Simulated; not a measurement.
# Atoms in MgH₂

MgH₂ (space group Fm3̄m, No. 225), a = 4.731 Å. The picture shows the structure after relaxing cell and atoms with PBEsol.

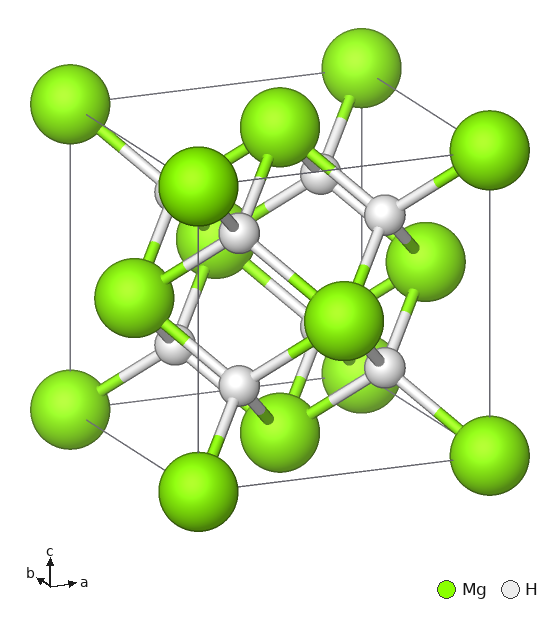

The picture shows more atoms than one cell owns: a corner is shared by eight cells, an edge by four and a face by two. That gives:

```
element        place  drawn  share of each  atoms
     Mg  at a corner      8            1/8      1
     Mg    on a face      6            1/2      3
      H       inside      8              1      8
```

So the cell holds 4 Mg and 8 H, which is four formula units of MgH₂.

Its volume is 105.87 Å³ and the atoms in it weigh 105.28 u, so the density is 105.28 × 1.6605 / 105.87 = 1.65 g/cm³.

Whether MgH₂ takes this structure at room conditions isn't tested here.

The run (cell relaxation, PBEsol, MgH2, 3 atoms, k-mesh 14×14×14, cutoff 1142.9 eV) took 5.8 s on 4 threads of Arm Neoverse V2, shared host.
